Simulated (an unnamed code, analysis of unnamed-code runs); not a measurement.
# Does Zr_La go to the (001) surface of La2O3?

Question: does neutral Zr_La prefer the (001) surface of La2O3 or the inside, and by how much? The same defect is put at one site in each of several layers from the top towards the middle of one slab. Model: a cell of 90 host atoms with 1 La taken out and 1 Zr put in.

Method: plane-wave PAW DFT, PBEsol and LDA; a slab with vacuum, neutral defects, in the unnamed code.

### Step 1. Starting point

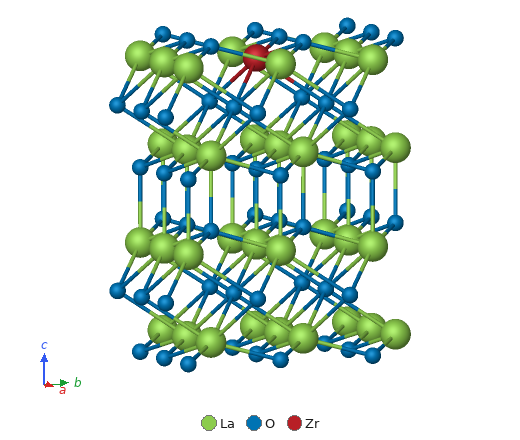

Start, viewed from the side, with the c axis up; lanthanum green, oxygen blue, zirconium red.

The cell holds 90 atoms: 35 La, 54 O and 1 Zr. Cell: a = 11.792 Å, b = 11.792 Å, c = 23.000 Å, α = 90.0°, β = 90.0°, γ = 120.0°. It derives from La2O3 (space group P-3m1), repeated 3×3×1. Vacuum lies along c. Nearest the centre at fractional (0.555, 0.444, 0.693): Zr44 at 0.00 Å, O78 at 2.34 Å, O48 at 2.34 Å, O38 at 2.34 Å, O80 at 2.70 Å, O90 at 2.71 Å, O50 at 2.72 Å, O49 at 3.57 Å.

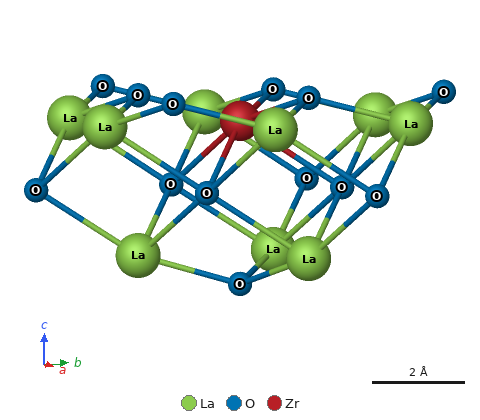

The atoms within 5 Å of the centre.

Structure file:

```xyz
90
Lattice="11.7923 0.0000 0.0000 -5.8962 10.2125 0.0000 0.0000 0.0000 23.0000" Properties=species:S:1:pos:R:3
La   -0.0041    2.2629    7.0409
La    1.9639    1.1302    9.9643
La   -0.0011    2.2641   13.0209
La    1.9625    1.1284   15.9485
O    -0.0017    2.2648   10.6102
O     1.9624    1.1294    6.4604
O    -0.0062   -0.0029    8.5152
O    -0.0034    2.2639   16.5326
O     1.9625    1.1279   12.3732
O    -0.0016   -0.0082   14.4717
La   -1.9699    5.6689    7.0405
La   -0.0024    4.5343    9.9648
La   -1.9671    5.6689   13.0214
La   -0.0050    4.5321   15.9468
O    -1.9677    5.6681   10.6111
O    -0.0034    4.5330    6.4612
O    -1.9709    3.3968    8.5186
O    -1.9687    5.6686   16.5313
O    -0.0034    4.5332   12.3751
O    -1.9675    3.3994   14.4728
La   -3.9337    9.0723    7.0423
La   -1.9664    7.9379    9.9651
La   -3.9342    9.0720   13.0193
La   -1.9703    7.9388   15.9476
O    -3.9339    9.0723   10.6067
O    -1.9690    7.9382    6.4569
O    -3.9321    6.7996    8.5148
O    -3.9336    9.0729   16.5365
O    -1.9688    7.9378   12.3743
O    -3.9355    6.8057   14.4725
La    3.9307    2.2660    7.0383
La    5.8920    1.1286    9.9684
La    3.9260    2.2639   13.0235
La    5.8942    1.1298   15.9458
O     3.9283    2.2640   10.6151
O     5.8936    1.1293    6.4507
O     3.9329   -0.0037    8.5183
O     3.9290    2.2650   16.5280
O     5.8929    1.1292   12.3810
O     3.9232   -0.0076   14.4728
La    1.9650    5.6686    7.0393
La    3.9258    4.5334    9.9674
La    1.9608    5.6678   13.0238
Zr    3.9309    4.5351   15.9456
O     1.9616    5.6687   10.6152
O     3.9286    4.5340    6.4499
O     1.9685    3.4032    8.5187
O     1.9629    5.6680   16.5242
O     3.9274    4.5341   12.3793
O     1.9590    3.3940   14.4670
La   -0.0019    9.0735    7.0390
La    1.9620    7.9367    9.9669
La   -0.0030    9.0705   13.0235
La    1.9644    7.9397   15.9466
O    -0.0020    9.0727   10.6148
O     1.9631    7.9385    6.4547
O    -0.0018    6.8056    8.5182
O    -0.0025    9.0730   16.5287
O     1.9633    7.9373   12.3782
O    -0.0059    6.8030   14.4668
La    7.8574    2.2630    7.0389
La    9.8242    1.1305    9.9658
La    7.8592    2.2647   13.0220
La    9.8238    1.1292   15.9480
O     7.8573    2.2640   10.6132
O     9.8240    1.1296    6.4533
O     7.8571   -0.0040    8.5139
O     7.8583    2.2640   16.5319
O     9.8248    1.1296   12.3756
O     7.8617   -0.0056   14.4729
La    5.8933    5.6667    7.0401
La    7.8598    4.5330    9.9658
La    5.8940    5.6689   13.0205
La    7.8578    4.5337   15.9477
O     5.8933    5.6673   10.6102
O     7.8585    4.5329    6.4548
O     5.8898    3.3967    8.5123
O     5.8932    5.6680   16.5354
O     7.8596    4.5342   12.3757
O     5.8962    3.4027   14.4728
La    3.9270    9.0740    7.0403
La    5.8926    7.9368    9.9641
La    3.9293    9.0725   13.0209
La    5.8934    7.9383   15.9493
O     3.9275    9.0721   10.6100
O     5.8934    7.9380    6.4601
O     3.9241    6.7987    8.5162
O     3.9273    9.0731   16.5352
O     5.8935    7.9377   12.3715
O     3.9332    6.8066   14.4729
```

The cell's shortest repeat is 11.8 Å.

### Step 2. The clean slab

The slab is cut stoichiometric, symmetric and without a dipole, at the in-plane lattice of the database's bulk structure, and all its atoms relax. Miller indices refer to pymatgen's conventional standard cell, whose axes can be ordered otherwise than in the space-group symbol.

Input file slab/input.yaml:

```yaml
crystal:
  lattice:
    - [3.930778, 0.0, 0.0]
    - [-1.965389, 3.404154, 0.0]
    - [0.0, 0.0, 23.0]
  atoms:
    - { symbol: La, position: [0.3333333, 0.6666667, 0.3016975] }
    - { symbol: La, position: [0.6666667, 0.3333333, 0.4325654] }
    - { symbol: La, position: [0.3333333, 0.6666667, 0.5674346] }
    - { symbol: La, position: [0.6666667, 0.3333333, 0.6983025] }
    - { symbol: O, position: [0.3333333, 0.6666667, 0.4612314] }
    - { symbol: O, position: [0.6666667, 0.3333333, 0.2730315] }
    - { symbol: O, position: [0.0, 0.0, 0.3671314] }
    - { symbol: O, position: [0.3333333, 0.6666667, 0.7269685] }
    - { symbol: O, position: [0.6666667, 0.3333333, 0.5387686] }
    - { symbol: O, position: [0.0, 0.0, 0.6328686] }
basis:
  ecutwfc: 420
  xc_grid: 2
hamiltonian:
  xc: pbesol
  pseudopotentials: { kind: paw, paw: { folder: soft_1 }, xc_functional: pbe }
kpoints:
  mp_grid: { grid: [6, 6, 1] }
scf:
  occupations: { method: fermi_dirac, width: 0.01 }
  max_iter: 80
relax:
  f_tol: 0.01
  max_steps: 100
  random_displacement: { amplitude: 0.03, seed: 3924 }
output:
  forces: true
  eigenvalues: true
```

On the command line:

```sh
> dft run input.yaml --threads 32 --pin off --max-ram 84787MiB --backend cuda --events-out ev --progress --plain --runs-dir out --max-vram 78GiB
```

Numbers of over 12 decimals in the logs are rounded to 6 here.

The program printed:

```text
[...]
Engine: dft, aarch64-unknown-linux-gnu
[...]
Pseudopotential: La, paw, valence charge 11, recommended cutoff 420 eV (normal), soft_1/La.paw
Pseudopotential: O, paw, valence charge 6, recommended cutoff 420 eV (normal), soft_1/O.paw
Functional definition: PBEsol
[...]
Crystal: 10 atoms, lattice volume = 307.762 Å³
Basis set: ecut = 420 eV, 6077 PW (Γ), exchange–correlation on 54×54×320 points (8 copies of the dense FFT grid, shifted against one another)
Bands: 50, of which v1, the nominal top of the filled ones, is band 40 counted from 1 (39 counted from 0)
[...]
k-points: 20 of 36 (time reversal used)
[...]
Functional: x = pbesol(κ = 0.804, μ = 0.123457), c = pbesol(β = 0.046)
SCF iter   1: F=—  HF=-28041.140521 eV  |F-HF|=—  |Δ(HF+E_count)|=         —  Δρ=1.10e-1  dr2=4.73e1  ethr=3.10e-3  ⟨swp⟩=8.6  Hψ=4930  notcnv=0
preconditioner: auto → Resta (q_TF=auto, 2.180 Å⁻¹)  ε∞=2.6  [insulator: Δε(μ)=5.823 eV  Ē_g=14.171 eV  σ=0.010 eV  W_gap=1.00  n_scr=68 (ndim 8)  ℏωp=18.0 eV  f_vac=0.393  D(μ)=0.00/eV (n_scr^D=0)  ε [...]
[...]
SCF 3 converged in 10 iterations: F = -28028.891802 eV  dr2 = 5.87e-8
[...]
SCF 7 converged in 5 iterations: F = -28028.911384 eV  dr2 = 1.89e-8
relax step   7: F+E_penalty+E_count = -28028.91138401 eV  Δ(F+E_penalty+E_count) = -2.291e-5 eV  max|allowed force component| = 4.937e-4 eV/Å  Δτ_max = 0.0016 Å  (5 SCF iters, accepted)
SCF converged after 5 iterations
Free energy (F): -28028.911384 eV
[...]
Fermi energy:    4.445755 eV
--- Per-component energies (eV) ---
[...]
--- Forces (eV/Å), atoms counted from 1 ---
[...]
--- Band table (eV; the first three rows and the last of 20) ---
[...]
--- Relaxed structure (7 steps of the walk, 6 accepted, 0 SCFs on fresh bases) ---
[...]
```

The job ended after 12 s (1 × NVIDIA GB200 with 32 threads of Arm Neoverse V2, shared host; peak memory 1.2 GiB).

Step by step:

```
step  energy less that of the first step (eV)  largest force component (eV/Å)
   1                                   0.0000                          0.6431
   2                                   0.0727                          1.3984
   3                                  -0.0753                          0.1329
   4                                  -0.0912                          0.1618
   5                                  -0.0944                          0.0445
   6                                  -0.0949                          0.0176
   7                                  -0.0949                          0.0005
```

Relaxation step 2 was tried and not accepted.

The atoms that moved most (Å, from the sites as typed, ahead of the random displacement, the mean shift of all atoms taken out):

```
atom     dx     dy      dz  length
  O6  0.000  0.000   0.182   0.182
  O8  0.000  0.000  -0.182   0.182
 La1  0.000  0.000   0.107   0.107
 La4  0.000  0.000  -0.107   0.107
 O10  0.000  0.000  -0.078   0.078
  O7  0.000  0.000   0.078   0.078
 La3  0.000  0.000  -0.023   0.023
 La2  0.000  0.000   0.023   0.023
```

With the common shift taken out, atoms move by up to 0.18 Å from the bulk-cut sites, and by up to 0.18 Å along the normal.

On a dense mesh the slab's energy differs by under 1 meV an atom, so the sampling is kept; the layers are compared at one sampling, where most of this error should cancel, which was not tested.

### Step 3. Does the supercell reconstruct?

The clean supercell is relaxed from displaced atoms, since a reconstruction that only the larger cell allows would otherwise be counted to the defect.

Input file pristine.relax/input.yaml:

```yaml
crystal:
  lattice:
    - [11.792334, 0.0, 0.0]
    - [-5.896167, 10.212462, 0.0]
    - [0.0, 0.0, 23.0]
  atoms:
    - { symbol: La, position: [0.11061695, 0.22169372, 0.30609448] }
    - { symbol: La, position: [0.22172609, 0.11059558, 0.43330579] }
    - { symbol: La, position: [0.11060714, 0.22170893, 0.56614917] }
    - { symbol: La, position: [0.22174599, 0.11061252, 0.69336597] }
[... 80 atom lines left out ...]
    - { symbol: O, position: [0.77727781, 0.8883756, 0.46139476] }
    - { symbol: O, position: [0.88839215, 0.77725836, 0.28066993] }
    - { symbol: O, position: [0.66615963, 0.66616181, 0.37025272] }
    - { symbol: O, position: [0.77728807, 0.88838084, 0.71879329] }
    - { symbol: O, position: [0.88838295, 0.77725931, 0.5380577] }
    - { symbol: O, position: [0.66615549, 0.6661387, 0.62920326] }
basis:
  ecutwfc: 420
  xc_grid: 2
hamiltonian:
  xc: pbesol
  pseudopotentials: { kind: paw, paw: { folder: soft_1 }, xc_functional: pbe }
kpoints:
  mp_grid: { grid: [2, 2, 1] }
scf:
  occupations: { method: fermi_dirac, width: 0.01 }
  max_iter: 80
output:
  forces: true
relax:
  f_tol: 0.015
  max_steps: 80
  random_displacement: { amplitude: 0.05, seed: 3933 }
```

The program printed:

```text
[...]
Crystal: 90 atoms, lattice volume = 2769.862 Å³
Basis set: ecut = 420 eV, 54077 PW (Γ), exchange–correlation on 160×160×320 points (8 copies of the dense FFT grid, shifted against one another)
Bands: 450, of which v1, the nominal top of the filled ones, is band 360 counted from 1 (359 counted from 0)
[...]
k-points: 4
[...]
SCF iter   2: F=—  HF=-252258.253079 eV  |F-HF|=—  |Δ(HF+E_count)|=    1.52e0  Δρ=3.87e-3  dr2=7.12e-1  ethr=8.18e-4  ⟨swp⟩=6.5  Hψ=3296  notcnv=0  defer=304
[...]
SCF iter   7: F=-252258.068923 eV  HF=-252258.068898 eV  |F-HF|=2.57e-5  |Δ(HF+E_count)|=   5.12e-5  Δρ=4.48e-5  dr2=6.23e-5  ethr=1.39e-8  ⟨swp⟩=3.5  Hψ=7350  notcnv=0
SCF 2 converged in 7 iterations: F = -252258.068923 eV  dr2 = 6.23e-5
[...]
SCF 3 converged in 11 iterations: F = -252260.197752 eV  dr2 = 2.64e-8
[...]
SCF 4 converged in 9 iterations: F = -252260.202286 eV  dr2 = 6.67e-9
relax step   4: F+E_penalty+E_count = -252260.20228575 eV  Δ(F+E_penalty+E_count) = -4.534e-3 eV  max|allowed force component| = 8.481e-3 eV/Å  Δτ_max = 0.0212 Å  (9 SCF iters, accepted)
SCF converged after 9 iterations
[...]
```

It took 9.7 s on 1 × NVIDIA GB200 with 32 threads; peak memory 1.7 GiB.

Atoms end at most 0.01 Å from the small cell's positions, so the small cell's structure is at least a local minimum.

(Continued in part 2 of 2.)

[Logs are printed without paths, hosts, clocks, repeated set-up lines and the standing remarks that a program may print on its own settings, such as how far it seeks lower states.]

[Hosts, paths, dates, database ids (printed as entryN), source tags and the programs' standing remarks are cut or masked in the printed files.]

[Maps of the electrostatic potential energy from the unnamed code leave out the sawtooth potential of an applied field or a dipole correction, so their vacuum need not be flat.]
